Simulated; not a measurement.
# The substitutional impurity Si_P in KPF6 (R-3) at charge −1, part 2 of 2

One charge state (−1) of a substitutional impurity in KPF6 (R-3), run in a cell of 64 host atoms with 1 P taken out and 1 Si put in.

Plane-wave PAW DFT, PBEsol; relaxation and single points of a defect supercell at fixed charge in a uniform background.

So far: Set-up; Relaxation, PBEsol.

## (3) Single point on the relaxed structure

Level of this step: plane-wave PAW DFT, PBEsol; single point of a charged defect supercell on the structure relaxed with PBEsol.

This run also reports how far each state near the gap is spread.

Contents of qm1.point/input.yaml:

```yaml
crystal:
  checkpoint: "../qm1.relax.run"
  host: checkpoint
total_charge: -1
basis:
  ecutwfc: 420
  xc_grid: 2
hamiltonian:
  xc: pbesol
kpoints:
  mp_grid: { grid: [1, 1, 1], shift: [0.25, 0.25, 0.25] }
scf:
  occupations: { method: fixed }
  max_iter: 80
output:
  forces: true
  eigenvalues: true
  charged_corrections:
    epsilon: [1.88, 1.88, 1.92]
    static_epsilon: [7.64, 7.64, 5.17]
    defect_position: [0.5, 0.5, 0.5]
  eigenstates: { localisation: true }
  populations: true
  band_densities: [{ bands: [v1, v1] }, { bands: [c1, c1] }]
  write_density: true
  write_potential: true
  volumetric_format: npy
checkpoint:
  read: "../qm1.relax.run"
  write: "../qm1.point.run"
  compress: false
  write_wavefunctions: false
  write_every: 100000
```

Launch:

```bash
dft run input.yaml --threads 2 --pin off --max-ram 3768MiB --backend cpu --events-out ev --progress --plain --runs-dir out
```

Numbers of over 12 decimals in the logs are rounded to 6 here.

The program printed:

```text
[...]
crystal.checkpoint: the structure is that of <dir>, a `relax` run, at its step 7: its result, under pbesol at a charge of -1 e; 64 atoms read, 0 with a starting moment; crystal.structure_sha256 for this input is
[...]
Crystal: 64 atoms, lattice volume = 872.245 Å³
Basis set: ecut = 420 eV, 17013 PW (Γ), exchange–correlation on 144×144×144 points (8 copies of the dense FFT grid, shifted against one another)
Bands: 288, of which v1, the nominal top of the filled ones, is band 224 counted from 1 (223 counted from 0)
Symmetry: 1 space group operations
[...]
k-points: 1
[...]
Stability of the state it starts from, as read at its close in the unpolarized treatment: not read negative (Ritz values of 1 − χ₀K, real part plus size of imaginary part, from 1.1 to 1.8, by its mixing steps under no symmetry)
[...]
SCF iter   1: F=—  HF=-56397.317904 eV  |F-HF|=—  |Δ(HF+E_count)|=         —  Δρ=4.08e-6  dr2=9.65e-8  ethr=6.79e-11  ⟨swp⟩=3.0  Hψ=701  notcnv=0
[...]
SCF iter   2: F=-56397.317904 eV  HF=-56397.317904 eV  |F-HF|=2.23e-8  |Δ(HF+E_count)|=   1.63e-8  Δρ=1.43e-6  dr2=2.08e-8  ethr=2.15e-11  ⟨swp⟩=9.0  Hψ=1657  notcnv=0
SCF 1 converged in 2 iterations: F = -56397.317904 eV  dr2 = 2.08e-8
[...]
SCF converged after 2 iterations
Free energy (F): -56397.317904 eV
[...]
Internal energy: -56397.317904 eV  (E = F + TS)
E sigma→0 (E₀):  -56397.317904 eV
Fermi energy:    1.415278 eV
[...]
--- Forces (eV/Å), atoms counted from 1 ---
  atom   1  K      0.00025130     0.00017137     0.00048002
  atom   2  P     -0.00032361    -0.00022421     0.00022704
  [... 11 atoms left out ...]
  atom  14  F     -0.00038228    -0.00044450     0.00110883
  [... 8 atoms left out ...]
  atom  23  F     -0.00057501     0.00046151     0.00077629
  [... 6 atoms left out ...]
  atom  30  F      0.00107038    -0.00079133     0.00063244
  [... 1 atom left out ...]
  atom  32  F     -0.00094836    -0.00029194    -0.00095639
  [... 4 atoms left out ...]
  atom  37  F      0.00048993     0.00034375     0.00073547
  [... 5 atoms left out ...]
  atom  43  F      0.00022391    -0.00045683    -0.00074618
  [... 8 atoms left out ...]
  atom  52  F     -0.00014964     0.00061738    -0.00072134
  [... 4 atoms left out ...]
  atom  57  K      0.00013869    -0.00006813    -0.00054579
  atom  58  Si     0.00024240     0.00017437     0.00017748
  [... 6 atoms left out ...]
  max |Σ_I F_I| component: 1.91e-5 eV/Å
[...]
F Makov-Payne    = n/a  (the rows are of the electrons' constant alone; dft place-levels tells what screens the charge)
[...]
--- Band table (eV) ---
[...]
--- Löwdin populations: 64 sites ---
  site symbol       q [e]
     0      K      8.1759
     1      P      2.6026
  [... 11 atoms left out ...]
    13      F      7.5420
  [... 8 atoms left out ...]
    22      F      7.5420
  [... 6 atoms left out ...]
    29      F      7.4569
  [... 1 atom left out ...]
    31      F      7.5420
  [... 4 atoms left out ...]
    36      F      7.5420
  [... 5 atoms left out ...]
    42      F      7.5420
  [... 8 atoms left out ...]
    51      F      7.5420
  [... 4 atoms left out ...]
    56      K      8.1759
    57     Si      2.1402
  [... 6 atoms left out ...]
  spilling = 0.008379 (of n_electrons = 448.000000)
--- Band densities, each state counted as filled ---
  window                                       electrons  max residual (eV)  cut levels
  bands: [v1, v1]                               2.000000             1.7e-9           0
  bands: [c1, c1]                               2.000000             7.9e-5           0
```

It took 24 s on 2 threads of Arm Neoverse V2, shared host; peak memory 1.5 GiB; 47 s of CPU time.

From eigenstates.tsv, first k-point; energies on the run's zero. The participation number counts the atoms that a state is spread over, of 64; bands count from 0.

| spin | band | energy (eV) | occupation | participation | largest share on | share |
| --- | --- | --- | --- | --- | --- | --- |
| both | 218 | 0.569 | 2.00 | 6.0 | F32 | 0.24 |
| both | 219 | 0.569 | 2.00 | 6.0 | F14 | 0.22 |
| both | 220 | 0.711 | 2.00 | 7.0 | F14 | 0.15 |
| both | 221 | 1.263 | 2.00 | 5.7 | F32 | 0.23 |
| both | 222 | 1.263 | 2.00 | 5.7 | F14 | 0.22 |
| both | 223 | 1.415 | 2.00 | 6.3 | F14 | 0.16 |
| both | 224 | 8.300 | 0.00 | 58.3 | P10 | 0.03 |
| both | 225 | 8.882 | 0.00 | 45.2 | P34 | 0.04 |
| both | 226 | 8.882 | 0.00 | 45.2 | P18 | 0.05 |
| both | 227 | 9.116 | 0.00 | 31.2 | P2 | 0.10 |
| both | 228 | 9.381 | 0.00 | 31.4 | P26 | 0.08 |

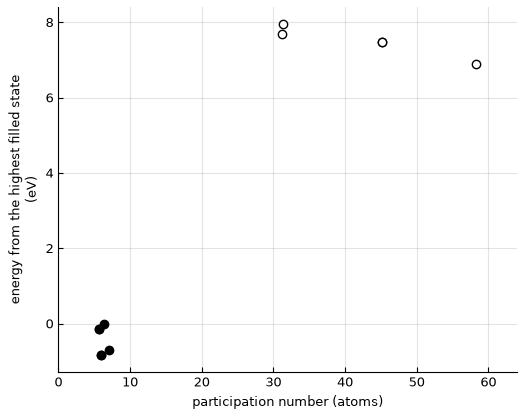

States next to the filling edge at the first k-point: energy against spread. Filled marks are occupied, open marks empty.

Under PBEsol at one point at (¼, ¼, ¼), the highest filled state is spread over 6 of 64 atoms, and the lowest empty one, 6.88 eV above it, is spread over 58 of 64 atoms.

Löwdin populations of the atoms near the centre, and their excess over far atoms of the same element, which can also hold differences between inequivalent host sites (the log counts sites from 0):

| atom | distance from the centre (Å) | electrons | excess |
| --- | --- | --- | --- |
| Si58 | 0.00 | 2.140 | - |
| F32 | 1.70 | 7.542 | 0.084 |
| F23 | 1.71 | 7.542 | 0.084 |
| F14 | 1.71 | 7.542 | 0.084 |
| F52 | 1.71 | 7.542 | 0.084 |
| F43 | 1.71 | 7.542 | 0.084 |
| F37 | 1.71 | 7.542 | 0.084 |
| K57 | 3.36 | 8.176 | - |

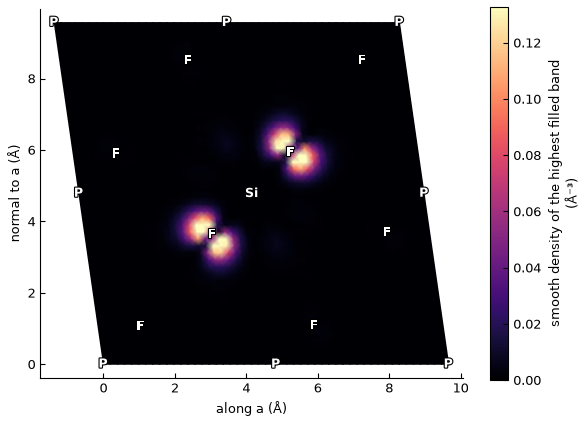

Smooth density of the highest filled band in the ac plane at fractional y = 0.500, through the centre, with atoms of F and P and Si within 0.45 Å of it.

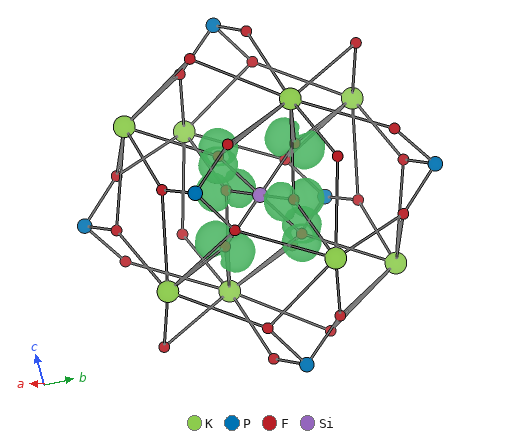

Surface of smooth density of the highest filled band = 0.069 Å⁻³, which holds about 70 % of the integral of its size. Atoms within 5.5 Å of the centre are drawn.

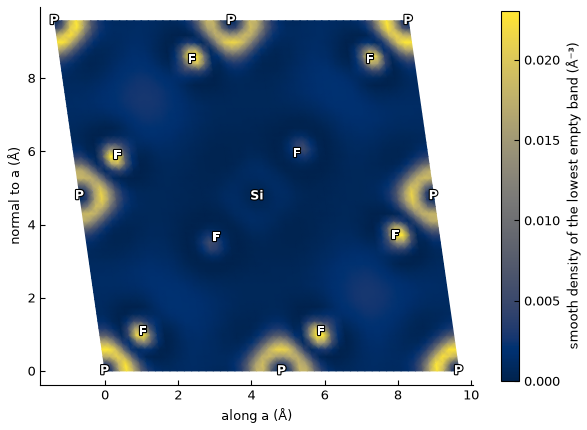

Smooth density of the lowest empty band in the ac plane at fractional y = 0.500, through the centre, with atoms of F and P and Si within 0.45 Å of it.

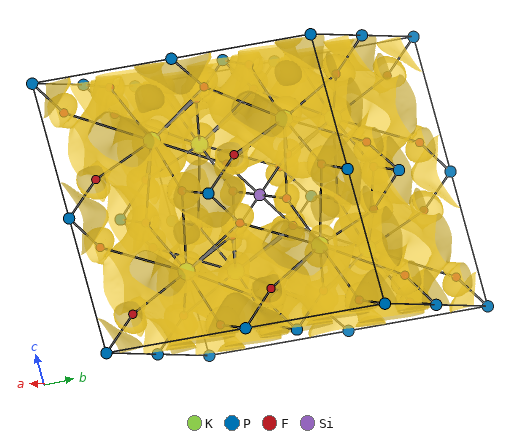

Surface of smooth density of the lowest empty band = 0.0022 Å⁻³, which holds about 70 % of the integral of its size. Bonds to atoms that aren't drawn are left out.

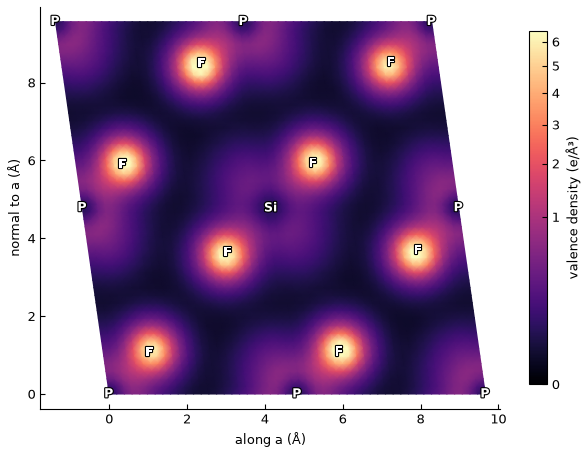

Valence density in the ac plane at fractional y = 0.500, through the centre, with atoms of F and P and Si within 0.45 Å of it. It is the smooth field of the valence electrons, not physical close to the nuclei. The colour scale is stretched toward low values.

From the caveats of place-levels on the PBEsol run of this state at one point at (¼, ¼, ¼), each cut to its opening words:

- charge −1: how wide its charge is, is not read beside other atoms or cores, and a band state would take no correction
- charge −1: its alignment with the host at atomic sites is doubtful: the mean over the far sites moves by -0.1891 eV from their farther parts to their nearer, more than [...]

## (4) Outcome

```yaml
charge: −1
total_moment: none, the run has no spin polarisation
energy_gained_in_the_first_finished_relaxation_of_this_state_as_set_up: 1.68 eV, from the randomly displaced start
largest_displacement_from_the_ideal_sites: 0.21 Å
neighbours_of_si58: F 1.71, F 1.71, F 1.71, F 1.71, F 1.71, F 1.71 Å
correction_by_place_levels_image_charge_and_alignment_pbesol: 0.29 eV
move_of_si58_off_its_site: 0.00 Å
highest_filled_state_at_the_first_k_point: spread over 6 of 64 atoms
lowest_empty_state_at_the_first_k_point: 6.88 eV above it, spread over 58 of 64 atoms
```

In words: At charge −1 the cell relaxes by 1.68 eV from its start (a figure that depends in part on that start) in its first finished relaxation; after the last one (PBEsol) atoms stand up to 0.21 Å from the ideal sites; at the first k-point the highest filled state is spread over 6 of 64 atoms and the lowest empty one lies 6.88 eV above it. place-levels (PBEsol) holds charge −1 at 0 μB, and puts (0/−1) at 0.70 eV above the valence top, with a gap of 7.25 eV. The energy fell by 1.676 eV from the randomly displaced start; against the sites as typed, K17 ends farthest off, by 0.21 Å, once the mean shift is taken out. What this leaves open: one k-point off the zone centre stands for the whole zone; PBEsol makes the gap too small and tends to spread out bound carriers.

[Logs are printed without paths, hosts, clocks, repeated set-up lines and the standing remarks that a program may print on its own settings, such as how far it seeks lower states.]

[Hosts, paths, dates, database ids (printed as entryN), source tags and the programs' standing remarks are cut or masked in the printed files.]

[A defect's name tells the site on which it was built; relaxed atoms can leave that site.]

[For some hosts the program warned that the k-mesh of the response run may be too coarse for force constants and the static dielectric constant; such warnings are not shown here.]
